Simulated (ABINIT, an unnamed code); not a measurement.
**Converging GW for AlCl3 (C2/m) in ABINIT**

Aim: raise bands and screening cutoff together for AlCl3 (C2/m) and follow gap and time.

Calculated with ABINIT 10.8.3; PBEsol and many-body steps on it, plane waves.

### Step 1. The structure

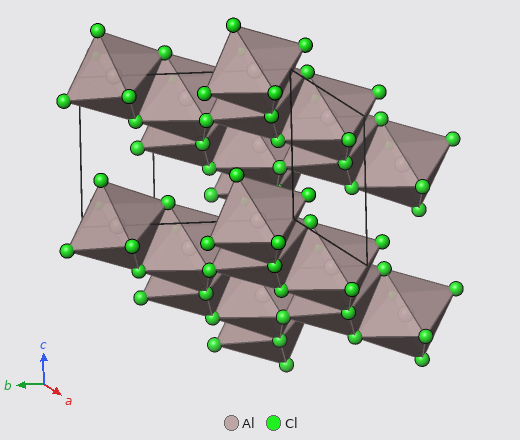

The cell as given, from a free direction (aluminium light grey, chlorine green). 2×1×1 cells are drawn. This picture shows the conventional cell, with its axes. Some periodic images of atoms are drawn too.

The cell and positions come from the Crystallography Open Database and are kept as given unless a step says otherwise.

### Step 2. Empty states on the mesh, 2×2×2 mesh, 605 bands

This step: ABINIT 10.8.3; DFT, PBEsol, plane waves, norm-conserving pseudopotentials.

The sums over transitions need many empty states on a uniform mesh; this step solves for them.

Contents of run.abi:

```
acell 3*1.0 Angstrom
rprim 
  2.957000000000 -5.117000000000 0.000000000000
  2.957000000000 5.117000000000 0.000000000000
  -1.925331082300 0.000000000000 5.838750227900
ntypat 2
znucl 13 17
natom 8
typat 1 1 2 2 2 2 2 2
xred 
  0.833800000000 0.166200000000 0.000000000000
  0.166200000000 0.833800000000 0.000000000000
  0.069510000000 0.426890000000 0.775200000000
  0.573110000000 0.930490000000 0.224800000000
  0.930490000000 0.573110000000 0.224800000000
  0.426890000000 0.069510000000 0.775200000000
  0.214700000000 0.214700000000 0.226300000000
  0.785300000000 0.785300000000 0.773700000000
pp_dirpath "pseudos"
pseudos "Al.upf, Cl.upf"
ecut 25
ngkpt 2 2 2
nshiftk 1
shiftk 0 0 0
kptopt 1
chksymbreak 0
iscf -2
irdden 1
istwfk *1
nband 605
nbdbuf 54
tolwfr 1e-09
nstep 60
prtvol 0
indata_prefix "in"
outdata_prefix "out"
tmpdata_prefix "tmp"
```

The run is started by

```sh
> OMP_NUM_THREADS=1 mpirun -n 4 abinit run.abi > log
```

Numbers of over 12 decimals in the logs are rounded to 6 here.

The program printed:

```text
.Version 10.8.3 of ABINIT. v10.8.2 released Aug 2026.

 Symmetries : space group C2/m (# 12); Bravais mC (1-face-center monocl.)
[... echo of the input left out ...]
== DATASET  1 ==================================================================
-   mpi_nproc: 4, omp_nthreads: 1 (-1 if OMP is not activated)

--- !DatasetInfo
iteration_state: {dtset: 1, }
dimensions: {natom: 8, nkpt: 6, mband: 605, nsppol: 1, nspinor: 1, nspden: 1, mpw: 7136, }
cutoff_energies: {ecut:  25.0, pawecutdg:  -1.0, }
[...]
4.36734    4.36773    4.37825    4.38589    4.39011    4.39169    4.39527    4.40623
   4.40936    4.41142    4.41536    4.42161    4.42611    4.42899    4.43395    4.44016
   4.45353    4.45596    4.46974    4.47073    4.47500
 prteigrs : prtvol=0 or 1, do not print more k-points.

== END DATASET(S) ==============================================================
================================================================================

 -outvars: echo values of variables after computation  --------
            nband         605
             nkpt           6
          spgroup          12
 [... the other variables as echoed above ...]

 Calculation completed.
```

Run time: 15 min. Hardware: 4 MPI ranks of Arm Neoverse V1, shared host; peak memory 0.83 GiB.

Numbers from this step:

```
gap                                                           : 5.152 eV
k of the valence top                                          : 0.5, 0.5, 0
k of the conduction bottom                                    : 0.5, 0, 0.5
least direct gap                                              : 5.229 eV
k points computed                                             : 6
lowest point of the top converged band, above the valence top : 113.2181 eV
```

On this mesh the gap is 5.152 eV.

The density comes from a self-consistent run that is not shown.

### Step 3. Screening, 2×2×2 mesh, 89 bands, screening to 76.2 eV

The RPA dielectric matrix is built and inverted for each q.

This step: RPA screening on PBEsol, plane waves, norm-conserving pseudopotentials.

Edit run.abi of step 2 so:

```diff
@@ -26,10 +26,11 @@
 chksymbreak 0
-iscf -2
-irdden 1
 istwfk *1
-nband 605
-nbdbuf 54
-tolwfr 1e-09
-nstep 60
-prtvol 0
+occopt 1
+irdwfk 1
+optdriver 3
+nband 89
+ecuteps 2.8
+inclvkb 2
+awtr 1
+symchi 1
 indata_prefix "in"
```

The program printed:

```text
.Version 10.8.3 of ABINIT. v10.8.2 released Aug 2026.

 Symmetries : space group C2/m (# 12); Bravais mC (1-face-center monocl.)
[... echo of the input left out ...]
== DATASET  1 ==================================================================
-   mpi_nproc: 4, omp_nthreads: 1 (-1 if OMP is not activated)

--- !DatasetInfo
iteration_state: {dtset: 1, }
dimensions: {natom: 8, nkpt: 6, mband: 89, nsppol: 1, nspinor: 1, nspden: 1, mpw: 7136, }
cutoff_energies: {ecut:  25.0, pawecutdg:  -1.0, }
electrons: {nelect:   4.80000000E+01, charge:   0.00000000E+00, occopt:   1.00000000E+00, tsmear:   1.00000000E-02, }

 SCREENING: Calculation of the susceptibility and dielectric matrices

 Based on a program developped by R.W. Godby, V. Olevano, G. Onida, and L. Reining.
 Incorporated in ABINIT by V. Olevano, G.-M. Rignanese, and M. Torrent.
.Using double precision arithmetic ; gwpc =  8

[... cell and pseudopotentials left out ...]
--------------------------------------------------------------------------------

 ==== K-mesh for the wavefunctions ====
 Number of points in the irreducible wedge :     6
[... list of points left out ...]
 Together with  4 symmetry operations and time-reversal symmetry
 yields     8 points in the full Brillouin Zone.

 ==== Q-mesh for the screening function ====
 Number of points in the irreducible wedge :     6
[... list of points left out ...]
 Together with  4 symmetry operations and time-reversal symmetry
 yields     8 points in the full Brillouin Zone.

 setmesh: FFT mesh size selected  =    27x   27x   36
          total number of points  =        26244

 vcoul_init : cutoff-mode = AUXILIARY_FUNCTION
 q-points for optical limit:   1
     1)      0.000010    0.000020    0.000030

- screening: taking advantage of time-reversal symmetry
- Maximum band index for partially occupied states nbvw = 24
- Remaining bands to be divided among processors   nbcw = 65
- Number of bands treated by each node ~16

 Number of electrons calculated from density =   48.0000; Expected =   48.0000
 average of density, n =  0.040256
 r_s =    1.8101
 omega_plasma =   19.3539 [eV]

 calculating chi0 at frequencies [eV] :
  1    0.000000E+00    0.000000E+00
  2    0.000000E+00    1.935395E+01

--------------------------------------------------------------------------------
  q-point number  1        q = ( 0.000000, 0.000000, 0.000000) [r.l.u.]
--------------------------------------------------------------------------------
[... chi0 elements left out ...]
 For q-point:  0.000010 0.000020 0.000030
  dielectric constant =   2.8998
  dielectric constant without local fields =   3.6581

  Average fulfillment of the sum rule on Im[epsilon] for q-point    1 :     51.18  [%]
[... wings left out ...]
  q-point number  2        q = ( 0.500000, 0.000000, 0.000000) [r.l.u.]
--------------------------------------------------------------------------------
[... chi0 elements left out ...]
  Average fulfillment of the sum rule on Im[epsilon] for q-point    2 :     59.05  [%]

 [... 4 further q-points ...]
```

The job ended after 30 s (4 MPI ranks; peak memory 0.99 GiB).

Numbers from this step:

- ε∞ with local fields, on this mesh, along the program's q direction: 2.900
- the same without local fields: 3.658
- plasma frequency: 19.35 eV
- plane waves in the screening matrix: 263

Local fields lower ε∞ by 21 %. On a Γ-centred mesh this coarse the value itself is usually too large, while a short band sum pulls it down.

### Step 4. 89 bands, 76.2 eV

The self-energy is evaluated for the states that the input lists, and the levels follow from it, in one-shot runs by the linearised quasiparticle equation.

This step: G0W0 on PBEsol, plane waves, norm-conserving pseudopotentials.

Edit run.abi of step 3 so:

```diff
@@ -29,8 +29,19 @@
 irdwfk 1
-optdriver 3
+optdriver 4
 nband 89
+gwcalctyp 0
+ecutsigx 25
+symsigma 1
+nkptgw 3
+kptgw 
+  0.5000000000 0.5000000000 0.0000000000
+  0.5000000000 0.0000000000 0.5000000000
+  0.0000000000 0.0000000000 0.0000000000
+bdgw 
+  23 26
+  23 26
+  23 26
 ecuteps 2.8
-inclvkb 2
-awtr 1
-symchi 1
+irdscr 1
+ppmodel 1
 indata_prefix "in"
```

The program printed:

```text
.Version 10.8.3 of ABINIT. v10.8.2 released Aug 2026.

 Symmetries : space group C2/m (# 12); Bravais mC (1-face-center monocl.)
[... echo of the input left out ...]
== DATASET  1 ==================================================================
-   mpi_nproc: 4, omp_nthreads: 1 (-1 if OMP is not activated)

--- !DatasetInfo
iteration_state: {dtset: 1, }
dimensions: {natom: 8, nkpt: 6, mband: 89, nsppol: 1, nspinor: 1, nspden: 1, mpw: 7136, }
cutoff_energies: {ecut:  25.0, pawecutdg:  -1.0, }
electrons: {nelect:   4.80000000E+01, charge:   0.00000000E+00, occopt:   1.00000000E+00, tsmear:   1.00000000E-02, }

 SIGMA: Calculation of the GW corrections

 Based on a program developped by R.W. Godby, V. Olevano, G. Onida, and L. Reining.
 Incorporated in ABINIT by V. Olevano, G.-M. Rignanese, and M. Torrent.
.Using double precision arithmetic ; gwpc =  8

[... cell and pseudopotentials left out ...]
--------------------------------------------------------------------------------

 ==== K-mesh for the wavefunctions ====
 Number of points in the irreducible wedge :     6
[... list of points left out ...]
 Together with  4 symmetry operations and time-reversal symmetry
 yields     8 points in the full Brillouin Zone.

 ==== Q-mesh for screening function ====
 Number of points in the irreducible wedge :     6
[... list of points left out ...]
 Together with  4 symmetry operations and time-reversal symmetry
 yields     8 points in the full Brillouin Zone.

 vcoul_init : cutoff-mode = AUXILIARY_FUNCTION
 q-points for optical limit:   1
     1)      0.000010    0.000020    0.000030
 setmesh: FFT mesh size selected  =    45x   45x   50
          total number of points  =       101250

 Number of electrons calculated from density =   48.0000; Expected =   48.0000
 average of density, n =  0.040256
 r_s =    1.8101
 omega_plasma =   19.3539 [eV]

 === KS Band Gaps ===
  >>>> For spin  1
   Minimum direct gap =   5.2294 [eV], located at k-point      :   0.5000  0.5000  0.0000
   Fundamental gap    =   5.1514 [eV], Top of valence bands at :   0.5000  0.5000  0.0000
                                       Bottom of conduction at :   0.5000  0.0000  0.5000
 SIGMA fundamental parameters:
 PLASMON POLE MODEL  1
 number of plane-waves for SigmaX                 7133
 number of plane-waves for SigmaC and W            263
 number of plane-waves for wavefunctions          7133
 number of bands                                    89
 number of independent spin polarizations            1
 number of spinorial components                      1
 number of k-points in IBZ                           6
 number of q-points in IBZ                           6
 number of symmetry operations                       4
 number of k-points in BZ                            8
 number of q-points in BZ                            8
 number of frequencies for dSigma/dE                 9
 frequency step for dSigma/dE [eV]                0.25
 number of omega for Sigma on real axis              0
 max omega for Sigma on real axis  [eV]           0.00
 zcut for avoiding poles [eV]                     0.10

 EPSILON^-1 parameters (SCR file):
 dimension of the eps^-1 matrix on file            263
 dimension of the eps^-1 matrix used               263
 number of plane-waves for wavefunctions          7133
 number of bands                                    89
 number of q-points in IBZ                           6
 number of frequencies                               2
 number of real frequencies                          1
 number of imag frequencies                          1

 matrix elements of self-energy operator (all in [eV])

 Perturbative Calculation

--- !SelfEnergy_ee
iteration_state: {dtset: 1, }
kpoint     : [   0.500,    0.500,    0.000, ]
spin       : 1
KS_gap     :    5.229
QP_gap     :    8.004
Delta_QP_KS:    2.774
data: !SigmaeeData |
     Band     E0 <VxcDFT>   SigX SigC(E0)      Z dSigC/dE  Sig(E)    E-E0       E
       23   0.539 -14.505 -18.603   2.909   0.815  -0.227 -15.474  -0.970  -0.431
       24   0.897 -14.768 -18.800   2.913   0.816  -0.226 -15.681  -0.913  -0.016
       25   6.126 -10.787  -6.132  -2.459   0.847  -0.180  -8.926   1.861   7.987
       26   6.995 -11.841  -6.774  -2.631   0.840  -0.190  -9.795   2.046   9.041

--- !SelfEnergy_ee
iteration_state: {dtset: 1, }
kpoint     : [   0.500,    0.000,    0.500, ]
spin       : 1
KS_gap     :    5.340
QP_gap     :    8.133
Delta_QP_KS:    2.793
data: !SigmaeeData |
     Band     E0 <VxcDFT>   SigX SigC(E0)      Z dSigC/dE  Sig(E)    E-E0       E
       23   0.539 -14.343 -18.529   2.961   0.814  -0.228 -15.341  -0.998  -0.458
       24   0.708 -14.606 -18.668   2.906   0.816  -0.225 -15.550  -0.944  -0.235
[...]
--- !SelfEnergy_ee
iteration_state: {dtset: 1, }
kpoint     : [   0.000,    0.000,    0.000, ]
spin       : 1
KS_gap     :    5.552
QP_gap     :    8.133
Delta_QP_KS:    2.580
data: !SigmaeeData |
     Band     E0 <VxcDFT>   SigX SigC(E0)      Z dSigC/dE  Sig(E)    E-E0       E
[...]
24   0.710 -14.700 -18.689   2.870   0.816  -0.225 -15.613  -0.913  -0.203
       25   6.262 -10.660  -5.908  -2.789   0.849  -0.177  -8.993   1.667   7.930
       26   6.389 -11.203  -6.350  -2.501   0.844  -0.185  -9.217   1.986   8.375

== END DATASET(S) ==============================================================
================================================================================

 -outvars: echo values of variables after computation  --------
           etotal      0.0000000000E+00
            nband          89
             nkpt           6
          spgroup          12
 [... the other variables as echoed above ...]

 Calculation completed.
```

Elapsed: 9.8 s, on 4 MPI ranks; peak memory 0.8 GiB.

This step gave:

```yaml
g0w0_gap_on_the_points_computed: 7.914 eV
starting_gap_on_the_mesh: 5.152 eV
k_of_the_valence_top: 0.5, 0.5, 0
k_of_the_conduction_bottom: 0.5, 0, 0.5
z_at_the_valence_top: 0.816
z_at_the_conduction_bottom: 0.848
least_direct_g0w0_gap_on_the_computed_points: 8.003 eV
```

The gap on the mesh goes from 5.15 eV to 7.91 eV, a correction of +2.76 eV.

### Step 5. Screening, 2×2×2 mesh, 239 bands, screening to 141.5 eV

This step: RPA screening on PBEsol, plane waves, norm-conserving pseudopotentials.

Edit run.abi of step 4 so:

```diff
@@ -29,19 +29,8 @@
 irdwfk 1
-optdriver 4
-nband 89
-gwcalctyp 0
-ecutsigx 25
-symsigma 1
-nkptgw 3
-kptgw 
-  0.5000000000 0.5000000000 0.0000000000
-  0.5000000000 0.0000000000 0.5000000000
-  0.0000000000 0.0000000000 0.0000000000
-bdgw 
-  23 26
-  23 26
-  23 26
-ecuteps 2.8
-irdscr 1
-ppmodel 1
+optdriver 3
+nband 239
+ecuteps 5.2
+inclvkb 2
+awtr 1
+symchi 1
 indata_prefix "in"
```

The program printed:

```text
.Version 10.8.3 of ABINIT. v10.8.2 released Aug 2026.

 Symmetries : space group C2/m (# 12); Bravais mC (1-face-center monocl.)
[... echo of the input left out ...]
== DATASET  1 ==================================================================
-   mpi_nproc: 4, omp_nthreads: 1 (-1 if OMP is not activated)

--- !DatasetInfo
iteration_state: {dtset: 1, }
dimensions: {natom: 8, nkpt: 6, mband: 239, nsppol: 1, nspinor: 1, nspden: 1, mpw: 7136, }
cutoff_energies: {ecut:  25.0, pawecutdg:  -1.0, }
electrons: {nelect:   4.80000000E+01, charge:   0.00000000E+00, occopt:   1.00000000E+00, tsmear:   1.00000000E-02, }

 SCREENING: Calculation of the susceptibility and dielectric matrices

 Based on a program developped by R.W. Godby, V. Olevano, G. Onida, and L. Reining.
 Incorporated in ABINIT by V. Olevano, G.-M. Rignanese, and M. Torrent.
.Using double precision arithmetic ; gwpc =  8

[... cell and pseudopotentials left out ...]
--------------------------------------------------------------------------------

 ==== K-mesh for the wavefunctions ====
 Number of points in the irreducible wedge :     6
[... list of points left out ...]
 Together with  4 symmetry operations and time-reversal symmetry
 yields     8 points in the full Brillouin Zone.

 ==== Q-mesh for the screening function ====
 Number of points in the irreducible wedge :     6
[... list of points left out ...]
 Together with  4 symmetry operations and time-reversal symmetry
 yields     8 points in the full Brillouin Zone.

 setmesh: FFT mesh size selected  =    32x   32x   40
          total number of points  =        40960

 vcoul_init : cutoff-mode = AUXILIARY_FUNCTION
 q-points for optical limit:   1
     1)      0.000010    0.000020    0.000030

- screening: taking advantage of time-reversal symmetry
- Maximum band index for partially occupied states nbvw = 24
- Remaining bands to be divided among processors   nbcw = 215
- Number of bands treated by each node ~53

 Number of electrons calculated from density =   48.0000; Expected =   48.0000
 average of density, n =  0.040256
 r_s =    1.8101
 omega_plasma =   19.3539 [eV]

 calculating chi0 at frequencies [eV] :
  1    0.000000E+00    0.000000E+00
  2    0.000000E+00    1.935395E+01

--------------------------------------------------------------------------------
  q-point number  1        q = ( 0.000000, 0.000000, 0.000000) [r.l.u.]
--------------------------------------------------------------------------------
[... chi0 elements left out ...]
 For q-point:  0.000010 0.000020 0.000030
  dielectric constant =   2.9119
  dielectric constant without local fields =   3.6664

  Average fulfillment of the sum rule on Im[epsilon] for q-point    1 :     72.30  [%]
[... wings left out ...]
  q-point number  2        q = ( 0.500000, 0.000000, 0.000000) [r.l.u.]
--------------------------------------------------------------------------------
[... chi0 elements left out ...]
  Average fulfillment of the sum rule on Im[epsilon] for q-point    2 :     75.32  [%]

 [... 4 further q-points ...]
```

Elapsed: 2.4 min, on 4 MPI ranks; peak memory 1.9 GiB; 9.4 min of CPU time.

Numbers from this step:

* ε∞ with local fields, on this mesh, along the program's q direction: 2.912
* the same without local fields: 3.666
* plasma frequency: 19.35 eV
* plane waves in the screening matrix: 667

[end of part 1 of 2]

[Paths, hosts, dates, memory and timing lines, banners, echoed tables and standing remarks are left out of the program output.]

[Logs are printed without paths, hosts, clocks, repeated set-up lines and the standing remarks that a program may print on its own settings, such as how far it seeks lower states.]

[Runs of the session that timed out or met a known fault of the program may be left out.]

[Hosts, paths, dates, database ids (printed as entryN), source tags and the programs' standing remarks are cut or masked in the printed files.]

[G0W0 gaps are taken among the corrected bands and points alone; a level outside them can change the order at an edge.]

[Where the unnamed code stands beside ABINIT at settings called matched, ABINIT's density can come from a denser mesh and the files from another edition; pairs whose starting gaps differed by over 0.03 eV were left out, so agreement reads better than it is.]
